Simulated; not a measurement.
# Li3Pb: structure types compared, part 2 of 4

3 trial structures of Li3Pb are relaxed, then compared.

DFT PBE, scalar-relativistic, plane waves, PAW. The steps go on from the part before.

## 6. Full relaxation (candidate B)

Contents of input.yaml:

```yaml
crystal:
  lattice:
    - [-2.33574273, 2.33574273, 3.34429219]
    - [2.33574273, -2.33574273, 3.34429219]
    - [2.33574273, 2.33574273, -3.34429219]
  atoms:
    - { symbol: Li, position: [0.75, 0.25, 0.5] }
    - { symbol: Li, position: [0.25, 0.75, 0.5] }
    - { symbol: Li, position: [0.5, 0.5, 0.0] }
    - { symbol: Pb, position: [0.0, 0.0, 0.0] }
basis:
  ecutwfc: 420
kpoints:
  mp_grid: { grid: [14, 14, 14] }
hamiltonian:
  xc: pbe
scf:
  occupations: { method: gaussian, width: 0.1 }
output:
  forces: true
  stress: true
  eigenvalues: true
relax:
  adjacent_minimum: "off"
  f_tol: 0.01
  max_steps: 80
  cell: { stress_tol: 0.05 }
```

Launch:

```sh
$ dft run input.yaml --threads 1 --pin off --max-ram 2560MiB --backend cpu --events-out ev --progress --plain --runs-dir out
```

Standard output:

```text
Warning: RAYON_NUM_THREADS=1 ignored (pool sized by the plan → 1); use --threads N
Engine: dft, aarch64-unknown-linux-gnu
Pseudopotentials: kind: paw
Pseudopotential: Li, paw, valence charge 3, recommended cutoff 420 eV (normal), Li.paw
Pseudopotential: Pb, paw, valence charge 14, recommended cutoff 420 eV (normal), Pb.paw
Functional definition: PBE
  parameter kappa = 0.804
  parameter beta = 0.06672455060314922
  exchange = pbe_x(kappa = kappa, mu = beta*pi^2/3)
  correlation = pbe_c(beta = beta)
Crystal: 4 atoms, lattice volume = 72.982 Å³
Basis set: ecut = 420 eV, 1435 PW (Γ), exchange–correlation on 64×64×64 points (8 copies of the dense FFT grid, shifted against one another)
Bands: 16, of which v1, the nominal top of the filled ones, is band 12 counted from 1 (11 counted from 0)
Symmetry: 16 space group operations
Space group: I4/mmm (ITA 139), of the structure as read, at distance tolerance 4.2e-5 Å
k-points: 244 of 2744
Non-local potential: Li, projectors of the file, l = 0: 3, l = 1: 2, l = 2: 1
Non-local potential: Pb, projectors of the file, l = 0: 2, l = 1: 2, l = 2: 2, l = 3: 2
PAW form: soft (Blöchl's): semilocal exchange-correlation on the pseudo side does not see the compensation charge
PAW one-centre angular grid: Li, 110 points (default); XC on 64 Gauss nodes
PAW one-centre angular grid: Pb, 590 points (default); XC on 64 Gauss nodes
Initial density: superposition of atomic densities (neutral atoms: chi_scale 0, normalization atom), corrected by the library's trained network
Initial wavefunctions: pseudopotential atomic-orbital guess
Functional: x = pbe(κ = 0.804, μ = 0.2195149727645171), c = pbe(β = 0.06672455060314922)
SCF iter   1: F=—  HF=-12521.787149 eV  |F-HF|=—  |Δ(HF+E_count)|=         —  Δρ=8.80e-4  dr2=5.17e-4  ethr=1.77e-3  ⟨swp⟩=5.9  Hψ=19896  notcnv=0
preconditioner: auto → Kerker (q_TF=auto, 2.251 Å⁻¹)  [metal: Δε(μ)=0.027 eV  Ē_g=14.843 eV  σ=0.100 eV  W_gap=0.15  n_scr=14 (ndim 8)  ℏωp=17.9 eV  f_vac=0.000  D(μ)=1.22/eV (n_scr^D=8)]
SCF iter   2: F=—  HF=-12521.785969 eV  |F-HF|=—  |Δ(HF+E_count)|=   1.18e-3  Δρ=5.81e-4  dr2=4.74e-4  ethr=2.25e-6  ⟨swp⟩=2.0  Hψ=7810  notcnv=0
SCF iter   3: F=—  HF=-12521.785924 eV  |F-HF|=—  |Δ(HF+E_count)|=   4.57e-5  Δρ=3.83e-4  dr2=2.40e-4  ethr=2.06e-6  ⟨swp⟩=1.0  Hψ=3845  notcnv=0
SCF iter   4: F=—  HF=-12521.785866 eV  |F-HF|=—  |Δ(HF+E_count)|=   5.74e-5  Δρ=7.33e-5  dr2=4.41e-6  ethr=1.04e-6  ⟨swp⟩=2.0  Hψ=4688  notcnv=0
SCF iter   5: F=—  HF=-12521.785866 eV  |F-HF|=—  |Δ(HF+E_count)|=   1.32e-7  Δρ=2.37e-5  dr2=8.08e-7  ethr=1.92e-8  ⟨swp⟩=2.9  Hψ=6906  notcnv=0
SCF iter   6: F=—  HF=-12521.785866 eV  |F-HF|=—  |Δ(HF+E_count)|=   2.07e-7  Δρ=7.61e-6  dr2=1.03e-7  ethr=3.51e-9  ⟨swp⟩=2.2  Hψ=6671  notcnv=0
SCF iter   7: F=-12521.785866 eV  HF=-12521.785866 eV  |F-HF|=5.71e-9  |Δ(HF+E_count)|=   3.51e-8  Δρ=1.90e-6  dr2=6.03e-9  ethr=4.35e-10  ⟨swp⟩=5.2  Hψ=12739  notcnv=0
SCF 1 converged in 7 iterations: F = -12521.785866 eV  dr2 = 6.03e-9
relax step   1: F+E_penalty+E_count = -12521.78586610 eV  Δ(F+E_penalty+E_count) = +0.000e0 eV  max|allowed force component| = 1.301e-17 eV/Å  Δτ_max = 0.0000 Å  P = +0.771 GPa  Ω = 72.982 Å³  (7 SCF iters, dr2 threshold 1.00e-7 eV, accepted)
Crystal: 4 atoms, lattice volume = 75.279 Å³
Basis set: ecut = 420 eV, 1459 PW (Γ), exchange–correlation on 64×64×64 points (8 copies of the dense FFT grid, shifted against one another)
Initial density: handed on by an earlier stage of this run
Initial wavefunctions: those handed on with the density
iter 1 solved again at ethr=7.22e-6 eV; its pass at ethr=3.10e-3 eV (dr2=1.66e-3 eV) is discarded
SCF iter   1: F=—  HF=-12521.791724 eV  |F-HF|=—  |Δ(HF+E_count)|=         —  Δρ=1.08e-3  dr2=1.92e-3  ethr=7.22e-6  ⟨swp⟩=1.5  Hψ=24929  notcnv=0
preconditioner: auto → Kerker (q_TF=auto, 2.239 Å⁻¹)  [metal: Δε(μ)=0.012 eV  Ē_g=14.782 eV  σ=0.100 eV  W_gap=0.07  n_scr=14 (ndim 8)  ℏωp=17.6 eV  f_vac=0.000  D(μ)=1.25/eV (n_scr^D=8)]
SCF iter   2: F=—  HF=-12521.791128 eV  |F-HF|=—  |Δ(HF+E_count)|=   5.96e-4  Δρ=6.82e-4  dr2=7.05e-4  ethr=7.22e-6  ⟨swp⟩=1.2  Hψ=3998  notcnv=0
SCF iter   3: F=—  HF=-12521.790854 eV  |F-HF|=—  |Δ(HF+E_count)|=   2.74e-4  Δρ=6.89e-5  dr2=5.31e-6  ethr=3.07e-6  ⟨swp⟩=2.4  Hψ=5412  notcnv=0
SCF iter   4: F=—  HF=-12521.790848 eV  |F-HF|=—  |Δ(HF+E_count)|=   5.65e-6  Δρ=1.85e-5  dr2=3.95e-7  ethr=1.74e-9  ⟨swp⟩=7.5  Hψ=21823  notcnv=0
SCF iter   5: F=-12521.790848 eV  HF=-12521.790848 eV  |F-HF|=8.29e-9  |Δ(HF+E_count)|=   5.80e-8  Δρ=6.05e-6  dr2=2.61e-8  ethr=1.72e-9  ⟨swp⟩=2.8  Hψ=14425  notcnv=0
SCF 2 converged in 5 iterations: F = -12521.790848 eV  dr2 = 2.61e-8
relax step   2: F+E_penalty+E_count = -12521.79084793 eV  Δ(F+E_penalty+E_count) = -4.982e-3 eV  max|allowed force component| = 4.337e-18 eV/Å  Δτ_max = 0.0000 Å  P = -0.057 GPa  Ω = 75.279 Å³  energy of the carried Pulay correction = -1.300e-4 eV  (5 SCF iters, dr2 threshold 4.00e-7 eV, accepted)
Crystal: 4 atoms, lattice volume = 75.133 Å³
iter 1 solved again at ethr=4.34e-8 eV; its pass at ethr=3.10e-3 eV (dr2=9.99e-6 eV) is discarded
SCF iter   1: F=—  HF=-12521.790955 eV  |F-HF|=—  |Δ(HF+E_count)|=         —  Δρ=8.70e-5  dr2=9.19e-6  ethr=4.34e-8  ⟨swp⟩=3.2  Hψ=25495  notcnv=0
preconditioner: auto → Kerker (q_TF=auto, 2.240 Å⁻¹)  [metal: Δε(μ)=0.004 eV  Ē_g=14.739 eV  σ=0.100 eV  W_gap=0.02  n_scr=14 (ndim 8)  ℏωp=17.7 eV  f_vac=0.000  D(μ)=1.24/eV (n_scr^D=8)]
SCF iter   2: F=—  HF=-12521.790950 eV  |F-HF|=—  |Δ(HF+E_count)|=   4.99e-6  Δρ=5.41e-5  dr2=3.24e-6  ethr=3.99e-8  ⟨swp⟩=1.3  Hψ=4234  notcnv=0
SCF iter   3: F=—  HF=-12521.790949 eV  |F-HF|=—  |Δ(HF+E_count)|=   9.78e-7  Δρ=6.40e-6  dr2=6.13e-8  ethr=1.41e-8  ⟨swp⟩=2.0  Hψ=4549  notcnv=0
SCF iter   4: F=-12521.790949 eV  HF=-12521.790949 eV  |F-HF|=2.86e-10  |Δ(HF+E_count)|=   9.48e-9  Δρ=2.32e-6  dr2=5.77e-9  ethr=1.80e-10  ⟨swp⟩=4.9  Hψ=15221  notcnv=0
SCF 3 converged in 4 iterations: F = -12521.790949 eV  dr2 = 5.77e-9
relax step   3: F+E_penalty+E_count = -12521.79094880 eV  Δ(F+E_penalty+E_count) = -1.009e-4 eV  max|allowed force component| = 1.908e-17 eV/Å  Δτ_max = 0.0000 Å  P = -0.008 GPa  Ω = 75.133 Å³  energy of the carried Pulay correction = -1.218e-4 eV  (4 SCF iters, dr2 threshold 4.14e-8 eV, accepted)
Crystal: 4 atoms, lattice volume = 75.117 Å³
iter 1 solved again at ethr=9.34e-8 eV; its pass at ethr=3.10e-3 eV (dr2=2.15e-5 eV) is discarded
SCF iter   1: F=—  HF=-12521.791024 eV  |F-HF|=—  |Δ(HF+E_count)|=         —  Δρ=9.18e-5  dr2=3.87e-6  ethr=9.34e-8  ⟨swp⟩=2.5  Hψ=24698  notcnv=0
preconditioner: auto → Kerker (q_TF=auto, 2.240 Å⁻¹)  [metal: Δε(μ)=0.005 eV  Ē_g=14.744 eV  σ=0.100 eV  W_gap=0.03  n_scr=14 (ndim 8)  ℏωp=17.7 eV  f_vac=0.000  D(μ)=1.25/eV (n_scr^D=8)]
SCF iter   2: F=—  HF=-12521.791023 eV  |F-HF|=—  |Δ(HF+E_count)|=   1.86e-6  Δρ=5.62e-5  dr2=1.58e-6  ethr=1.68e-8  ⟨swp⟩=1.0  Hψ=3913  notcnv=0
SCF iter   3: F=—  HF=-12521.791023 eV  |F-HF|=—  |Δ(HF+E_count)|=   3.29e-7  Δρ=7.04e-6  dr2=4.43e-8  ethr=6.86e-9  ⟨swp⟩=2.0  Hψ=4900  notcnv=0
SCF iter   4: F=-12521.791023 eV  HF=-12521.791023 eV  |F-HF|=7.66e-10  |Δ(HF+E_count)|=   1.12e-8  Δρ=1.49e-6  dr2=2.80e-9  ethr=4.46e-11  ⟨swp⟩=5.4  Hψ=16592  notcnv=0
SCF 4 converged in 4 iterations: F = -12521.791023 eV  dr2 = 2.80e-9
relax step   4: F+E_penalty+E_count = -12521.79102294 eV  Δ(F+E_penalty+E_count) = -7.414e-5 eV  max|allowed force component| = 1.995e-17 eV/Å  Δτ_max = 0.0000 Å  P = -0.003 GPa  Ω = 75.117 Å³  energy of the carried Pulay correction = -1.209e-4 eV  (4 SCF iters, dr2 threshold 1.03e-8 eV, accepted)
Crystal: 4 atoms, lattice volume = 75.106 Å³
iter 1 solved again at ethr=6.71e-8 eV; its pass at ethr=3.10e-3 eV (dr2=1.54e-5 eV) is discarded
SCF iter   1: F=—  HF=-12521.791045 eV  |F-HF|=—  |Δ(HF+E_count)|=         —  Δρ=7.82e-5  dr2=2.72e-6  ethr=6.71e-8  ⟨swp⟩=2.6  Hψ=24958  notcnv=0
preconditioner: auto → Kerker (q_TF=auto, 2.240 Å⁻¹)  [metal: Δε(μ)=0.020 eV  Ē_g=14.742 eV  σ=0.100 eV  W_gap=0.11  n_scr=14 (ndim 8)  ℏωp=17.7 eV  f_vac=0.000  D(μ)=1.25/eV (n_scr^D=8)]
SCF iter   2: F=—  HF=-12521.791042 eV  |F-HF|=—  |Δ(HF+E_count)|=   2.82e-6  Δρ=4.77e-5  dr2=1.11e-6  ethr=1.18e-8  ⟨swp⟩=1.1  Hψ=3956  notcnv=0
SCF iter   3: F=—  HF=-12521.791042 eV  |F-HF|=—  |Δ(HF+E_count)|=   2.46e-7  Δρ=5.98e-6  dr2=3.22e-8  ethr=4.84e-9  ⟨swp⟩=1.9  Hψ=4959  notcnv=0
SCF iter   4: F=—  HF=-12521.791042 eV  |F-HF|=—  |Δ(HF+E_count)|=   8.17e-9  Δρ=1.26e-6  dr2=1.79e-9  ethr=1.40e-10  ⟨swp⟩=2.4  Hψ=5488  notcnv=0
SCF iter   5: F=—  HF=-12521.791042 eV  |F-HF|=—  |Δ(HF+E_count)|=  2.27e-10  Δρ=4.68e-7  dr2=1.31e-10  ethr=7.79e-12  ⟨swp⟩=2.0  Hψ=6022  notcnv=0
SCF iter   6: F=-12521.791042 eV  HF=-12521.791042 eV  |F-HF|=1.82e-12  |Δ(HF+E_count)|=  4.91e-11  Δρ=1.20e-7  dr2=1.06e-11  ethr=1.00e-12  ⟨swp⟩=4.5  Hψ=12124  notcnv=0
SCF 5 converged in 6 iterations: F = -12521.791042 eV  dr2 = 1.06e-11
relax step   5: F+E_penalty+E_count = -12521.79104237 eV  Δ(F+E_penalty+E_count) = -1.943e-5 eV  max|allowed force component| = 5.204e-18 eV/Å  Δτ_max = 0.0000 Å  P = +0.001 GPa  Ω = 75.106 Å³  energy of the carried Pulay correction = -1.203e-4 eV  (6 SCF iters, accepted)
Initial wavefunctions: pseudopotential atomic-orbital guess (no wavefunctions were taken with the density)
iter 1 solved again at ethr=1.83e-6 eV; its pass at ethr=3.10e-3 eV (dr2=4.20e-4 eV) is discarded
SCF iter   1: F=—  HF=-12521.791131 eV  |F-HF|=—  |Δ(HF+E_count)|=         —  Δρ=7.47e-5  dr2=1.88e-7  ethr=1.83e-6  ⟨swp⟩=2.6  Hψ=27680  notcnv=0
eigensolver tolerance schedule: the retry pair's looser diagonalisation over-reported the residual by 2231.44 of it (diagonalisation noise at an unbounded share of the residual, at the tolerance the schedule requests for it); recorded, not acted on — ethr = c·dr2/N_el stays at c = 1.0e-1
SCF iter   2: F=—  HF=-12521.791152 eV  |F-HF|=—  |Δ(HF+E_count)|=   2.13e-5  Δρ=3.76e-5  dr2=3.95e-8  ethr=8.19e-10  ⟨swp⟩=2.5  Hψ=6946  notcnv=0
SCF iter   3: F=—  HF=-12521.791160 eV  |F-HF|=—  |Δ(HF+E_count)|=   7.77e-6  Δρ=6.01e-6  dr2=1.34e-9  ethr=1.72e-10  ⟨swp⟩=2.0  Hψ=6711  notcnv=0
SCF iter   4: F=-12521.791160 eV  HF=-12521.791160 eV  |F-HF|=1.49e-10  |Δ(HF+E_count)|=   1.92e-7  Δρ=2.96e-7  dr2=3.36e-11  ethr=1.00e-12  ⟨swp⟩=4.5  Hψ=17862  notcnv=0
SCF 6 converged in 4 iterations: F = -12521.791160 eV  dr2 = 3.36e-11
relax step   6: F+E_penalty+E_count = -12521.79116009 eV  Δ(F+E_penalty+E_count) = -1.177e-4 eV  max|allowed force component| = 7.806e-18 eV/Å  Δτ_max = 0.0000 Å  P = +0.000 GPa  Ω = 75.106 Å³  stress off target by 1.44e-3 GPa  SCF on the basis re-selected at this cell (its energy is not comparable with the rows above)  (4 SCF iters)
basis re-selected at this cell: Δ(F+E_penalty+E_count) = -1.177e-4 eV, ΔP = -0.001 GPa vs the last step (what re-selecting the basis moved, of the pressure what is left beyond the Pulay correction that the steps carried, after the strain that the cell walked since its last selection, with what the two solves' SCF thresholds leave and, on support functions, any second-order correction that the steps lacked; it is no measure of the basis error at this ecutwfc). This SCF's stress stands 1.44e-3 GPa from its target on what of the cell is left free (relax.cell.stress_tol is 5.00e-2 GPa) and its largest allowed force component is 7.81e-18 eV/Å (relax.f_tol is 1.00e-2 eV/Å): within both
SCF converged after 4 iterations
Free energy (F): -12521.791160 eV
Harris-Foulkes:  -12521.791160 eV  (|F-HF|=1.49e-10)
Internal energy: -12521.784932 eV  (E = F + TS)
E sigma→0 (E₀):  -12521.788046 eV
Entropy (-TS):   -0.006228 eV (-1.557 meV/atom)
Fermi energy:    5.372456 eV
--- Per-component energies (eV) ---
  E_band       = -339.931299
  E_kinetic    = 357.022293
  E_local      = -1625.152786  (includes V_loc(G=0)·N_el)
  E_nonlocal   = 249.710533
  E_hartree    = 615.363708
  E_xc         = -251.942006
  E_vxc        = -173.033787  (∫ρ·V_xc dr)
  E_paw        = -10472.322854  (= ΣΔE_a)
  E_vpaw       = -379.204828  (= ΣTr[D̂ρ^β])
  E_aug_tail   = 0.000082  (compensation charges beyond the density's cutoff)
  E_ewald      = -1394.463902
  E_smearing   = -0.006228  (= −TS)
  E_closure    = -0.000000  (closes the sum)
  Σ components = -12521.791160   (vs F -12521.791160, Δ=0.00e0)
--- Forces (eV/Å), atoms counted from 1 ---
  atom   1  Li     0.00000000     0.00000000     0.00000000
  atom   2  Li     0.00000000     0.00000000     0.00000000
  atom   3  Li     0.00000000     0.00000000     0.00000000
  atom   4  Pb     0.00000000     0.00000000     0.00000000
  max |Σ_I F_I| component: 2.43e-17 eV/Å
--- Stress (GPa, compression-positive) ---
       -0.000456       0.000000       0.000000
        0.000000      -0.000456       0.000000
        0.000000       0.000000       0.001442
  P = ⅓ Tr σ = 0.0002 GPa (0.002 kbar)
--- Band table (eV; the first three rows and the last of 244) ---
  k-point 0: bands = ["-41.1368", "-40.6607", "-40.6543", "-10.9028", "-10.9028", "-10.9028", "-10.8647", "-10.8647", "-3.4509", "6.6430", "6.6433", "6.6433", "7.6479", "8.8407", "8.8411", "8.8411"]
  k-point 1: bands = ["-41.1368", "-40.6606", "-40.6544", "-10.9029", "-10.9017", "-10.9017", "-10.8653", "-10.8643", "-3.4146", "6.1332", "6.3321", "6.3324", "8.2300", "8.8394", "9.2348", "9.2355"]
  k-point 2: bands = ["-41.1367", "-40.6603", "-40.6547", "-10.9029", "-10.8984", "-10.8984", "-10.8668", "-10.8630", "-3.3088", "5.3685", "5.7433", "5.7436", "8.7599", "8.8350", "9.3166", "9.9854"]
  k-point 243: bands = ["-41.1363", "-40.6588", "-40.6566", "-10.9034", "-10.8789", "-10.8789", "-10.8754", "-10.8555", "-2.4927", "2.7411", "4.0468", "4.0468", "6.4087", "8.8129", "13.0656", "13.0656"]
--- Relaxed structure (5 steps of the walk, 5 accepted, 1 SCFs on fresh bases) ---
  F+E_penalty+E_count = -12521.79116009 eV   max|allowed force component| = 7.806e-18 eV/Å   (the final SCF, on the basis selected at the relaxed cell)
  cell:  # Å, volume = 75.1063 Å³
    - [-2.36803709579461, 2.36803709579461, 3.3484146157765418]
    - [2.36803709579461, -2.36803709579461, 3.3484146157765418]
    - [2.36803709579461, 2.36803709579461, -3.3484146157765418]
  atoms:
    - { symbol: Li, position: [0.75, 0.2499999999999999, 0.5000000000000001] }
    - { symbol: Li, position: [0.2499999999999999, 0.75, 0.5000000000000001] }
    - { symbol: Li, position: [0.4999999999999999, 0.4999999999999999, -7.990335041785165e-35] }
    - { symbol: Pb, position: [-6.159117080190865e-35, -9.251753915221865e-36, -6.973220772903193e-35] }
```

Wall time 2 min (1 thread of Arm Neoverse V1, shared host); peak memory 0.54 GiB.

Step by step:

| step | E - E(step 1) (eV/cell) | largest force component (eV/Å) | pressure (GPa) | volume (Å³) |
| --- | --- | --- | --- | --- |
| 1 | 0.0000 | 0.0000 | 0.77 | 72.98 |
| 2 | -0.0050 | 0.0000 | -0.06 | 75.28 |
| 3 | -0.0051 | 0.0000 | -0.01 | 75.13 |
| 4 | -0.0052 | 0.0000 | 0.00 | 75.12 |
| 5 | -0.0052 | 0.0000 | 0.00 | 75.11 |
| 6 | -0.0053 | 0.0000 | 0.00 | 75.11 |

Step 1 is the start. Step 6 repeats the geometry before it on a plane-wave basis chosen anew for that cell, so its energy need not be comparable with the rows above.

Lengths and angles in the start's conventional setting:

|  | before | after | change |
| --- | --- | --- | --- |
| a (Å) | 4.671 | 4.736 | +1.4 % |
| b (Å) | 4.671 | 4.736 | +1.4 % |
| c (Å) | 6.689 | 6.697 | +0.1 % |
| volume (Å³/atom) | 18.25 | 18.78 | +2.9 % |
| shortest distance (Å) | 2.873 | 2.900 | +1.0 % |
| space group (0.01 Å) | I4/mmm | Fm-3m | changed |

Forces and stress were held to the start's 16 operations: a distortion of lower symmetry was not tested.

## 7. Changed: ecutwfc 550 eV, ecutrho_ratio 12

Contents of input.yaml:

```yaml
crystal:
  lattice:
    - [-2.3680370958, 2.3680370958, 3.3484146158]
    - [2.3680370958, -2.3680370958, 3.3484146158]
    - [2.3680370958, 2.3680370958, -3.3484146158]
  atoms:
    - { symbol: Li, position: [0.75, 0.25, 0.5] }
    - { symbol: Li, position: [0.25, 0.75, 0.5] }
    - { symbol: Li, position: [0.5, 0.5, 0.0] }
    - { symbol: Pb, position: [0.0, 0.0, 0.0] }
basis:
  ecutwfc: "550 eV"
  ecutrho_ratio: 12
kpoints:
  mp_grid: { grid: [14, 14, 14] }
hamiltonian:
  xc: pbe
scf:
  occupations: { method: gaussian, width: 0.1 }
output:
  forces: true
  eigenvalues: true
  stress: true
```

Launch:

```sh
$ dft run input.yaml --threads 1 --pin off --max-ram 2560MiB --backend cpu --events-out ev --progress --plain --runs-dir out
```

Standard output, shortened:

```text
Warning: RAYON_NUM_THREADS=1 ignored (pool sized by the plan → 1); use --threads N
[...]
[... 4 set-up lines as earlier in the session ...]
[...]
Crystal: 4 atoms, lattice volume = 75.106 Å³
[...]
  atom   4  Pb    -0.00000000     0.00000000    -0.00000000
[...]
--- Stress (GPa, compression-positive) ---
       -0.001186       0.000000       0.000000
        0.000000      -0.001186      -0.000000
        0.000000      -0.000000       0.000712
  P = ⅓ Tr σ = -0.0006 GPa (-0.006 kbar)
--- Band table (eV; the first three rows and the last of 244) ---
  k-point 0: bands = ["-41.1372", "-40.6609", "-40.6545", "-10.9037", "-10.9037", "-10.9037", "-10.8656", "-10.8656", "-3.4512", "6.6429", "6.6432", "6.6432", "7.6477", "8.8404", "8.8409", "8.8409"]
[...]
```

Run time: 29 s. Hardware: 1 thread of Arm Neoverse V1, shared host; peak memory 0.83 GiB.

```tsv
run	ending	energy change	pressure (GPa)	gap (eV)	force (eV/Å)	cycles	time
step 6	converged	0	0.0	0.00	0.00	-	2 min
variant	converged	-0.2 meV/atom	0.0	0.00	0.00	6	29 s
```

Changing the cutoff and numerical grids hardly moves the energy: -0.2 meV/atom.

## 8. Candidate C: Cu3Pd type (P4/mmm, No. 123)

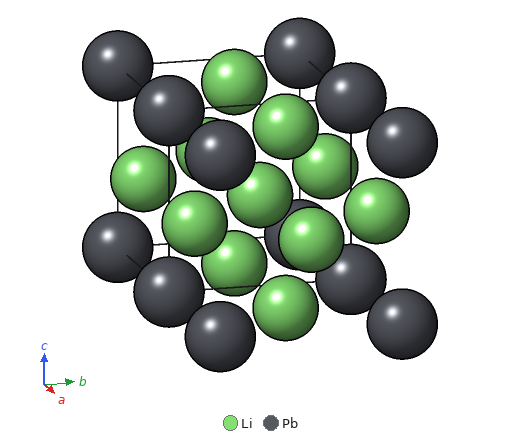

The start of candidate C, seen slightly off an axis (lithium green, lead dark grey); 2×1×1 cells, with atoms on the faces drawn twice.

```cif
data_structure
_symmetry_space_group_name_H-M 'P 1'
_symmetry_Int_Tables_number 1
_cell_length_a 4.1635
_cell_length_b 4.1635
_cell_length_c 4.1207
_cell_angle_alpha 90.000
_cell_angle_beta 90.000
_cell_angle_gamma 90.000
_cell_volume 71.43
loop_
_atom_site_label
_atom_site_type_symbol
_atom_site_fract_x
_atom_site_fract_y
_atom_site_fract_z
_atom_site_occupancy
Li1 Li 0.00000 0.50000 0.50000 1
Li2 Li 0.50000 0.00000 0.50000 1
Li3 Li 0.50000 0.50000 0.00000 1
Pb1 Pb 0.00000 0.00000 0.00000 1
```

(Continued in part 3 of 4.)
